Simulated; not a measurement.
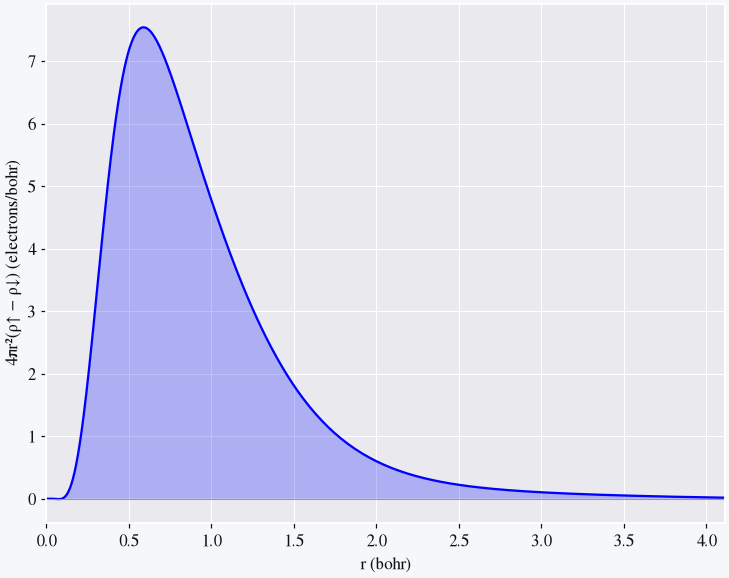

The neutral europium atom; electrons: [Xe] 4f7 6s2 (high spin). All numbers are computed, not measured: scalar-relativistic Kohn-Sham, PBE, spin-polarised, spherical densities, finite nucleus (the in-house radial solver).

The plot shows the radial spin density.

What does the plot show?

The curve integrates to 7 unpaired electrons, held by 4f (+7). Its largest value, 7.54 electrons/bohr, lies near r = 0.59 bohr. Regions of the opposite sign hold 0.032 electrons in all, from the polarisation of filled shells.

Time and hardware: the run behind this took 0.32 s of wall time on one thread (processor not recorded).
